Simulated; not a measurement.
Geometry relaxation of CHSi8 (part 1 of 4)

The run: geometry relaxation of CHSi8 (slab, 10 atoms in the cell). Method and program: DFT PBE, scalar-relativistic, plane waves, PAW, PAW set soft_1, spin-polarised.

The structure derives from a Materials Project entry. The input holds or restrains some coordinates. Forces given for the steps count only the free coordinates.

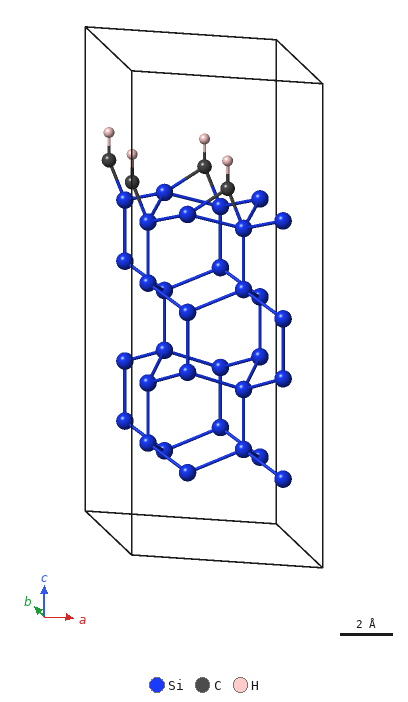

Fig. 1: The input geometry (ball-and-stick view of the 2 × 2 repeat of the cell, with the vacuum cut short, seen slightly off an axis). An atom can appear more than once, as a periodic image.

### Input
```yaml
crystal:
  lattice:
    - [3.8510821442, 0.0, 0.0]
    - [-1.9255410721, 3.3351349689, 0.0]
    - [0.0, 0.0, 26.8458746172]
  atoms:
    - { symbol: Si, position: [0.6666666667, 0.3333333333, 0.1489986844] }
    - { symbol: Si, position: [0.3333333333, 0.6666666667, 0.1788388461] }
    - { symbol: Si, position: [0.3333333333, 0.6666666667, 0.2675398281] }
    - { symbol: Si, position: [0.6666666667, 0.3333333333, 0.2973799898] }
    - { symbol: Si, position: [0.6666666667, 0.3333333333, 0.385890428] }
    - { symbol: Si, position: [0.3333333333, 0.6666666667, 0.4151444499] }
    - { symbol: Si, position: [0.3333333333, 0.6666666667, 0.5054874222] }
    - { symbol: Si, position: [0.6666666667, 0.3333333333, 0.5306541441] }
    - { symbol: C, position: [1.1666666667, 0.6666666667, 0.5627828264], spin: 1.0 }
    - { symbol: H, position: [1.1666666667, 0.6666666667, 0.6037574647] }
basis:
  ecutwfc: 420
kpoints:
  mp_grid: { grid: [9, 9, 1] }
hamiltonian:
  xc: pbe
  pseudopotentials: { kind: paw, paw: { folder: soft_1 } }
scf:
  occupations: { method: gaussian, width: 0.05 }
output:
  forces: true
  eigenvalues: true
  populations: true
magnetization:
  spin_polarized: true
relax:
  adjacent_minimum: "off"
  f_tol: 0.025
  max_steps: 16
  constraints: [{ sites: [0, 1, 2, 3, 4, 5, 6, 7] }, { sites: [8, 9], fix: xy }]
efield:
  axis: 3
  dipole_correction: true
  ramp_width: 0.04
```

Launch command:
```bash
dft run input.yaml --threads 1 --pin off --max-ram 3072MiB --backend cpu --events-out ev --progress --plain --runs-dir out
```

### Output
```
Engine: dft, aarch64-unknown-linux-gnu
Pseudopotentials: kind: paw
Pseudopotential: Si, paw, valence charge 4, recommended cutoff 420 eV (normal), [file]
Pseudopotential: C, paw, valence charge 4, recommended cutoff 420 eV (normal), [file]
Pseudopotential: H, paw, valence charge 1, recommended cutoff 420 eV (normal), [file]
Functional definition: PBE
  parameter kappa = 0.804
  parameter beta = 0.06672455060314922
  exchange = pbe_x(kappa = kappa, mu = beta*pi^2/3)
  correlation = pbe_c(beta = beta)
Crystal: 10 atoms, lattice volume = 344.805 Å³
Basis set: ecut = 420 eV, 6749 PW (Γ), exchange–correlation on 54×54×360 points (8 copies of the dense FFT grid, shifted against one another)
Bands: 29, of which v1, the nominal top of the filled ones, is band 19 counted from 1 (18 counted from 0)
Symmetry: 1 space group operations
k-points: 41 of 81 (time reversal used)
Non-local potential: Si, projectors of the file, l = 0: 2, l = 1: 2, l = 2: 1
Non-local potential: C, projectors of the file, l = 0: 2, l = 1: 2, l = 2: 1
Non-local potential: H, projectors of the file, l = 0: 2, l = 1: 1
PAW form: soft (Blöchl's): semilocal exchange-correlation on the pseudo side does not see the compensation charge
PAW one-centre angular grid: Si, 110 points (default); XC on 64 Gauss nodes
PAW one-centre angular grid: C, 110 points (default); XC on 64 Gauss nodes
PAW one-centre angular grid: H, 110 points (default); XC on 64 Gauss nodes
Initial density: superposition of atomic densities (neutral atoms: chi_scale 0, normalization atom)
Starting moments: Σ|m| = 1 μB on 1 of 10 sites
Initial wavefunctions: pseudopotential atomic-orbital guess
Functional: x = pbe(κ = 0.804, μ = 0.2195149727645171), c = pbe(β = 0.06672455060314922)
```

Timing: the PBE relaxation behind this (10 atoms in its input) took 7.6 min (wall time) on one thread of Arm Neoverse V2, with a peak memory of 1 GiB. The host was shared, and the program was a development build.
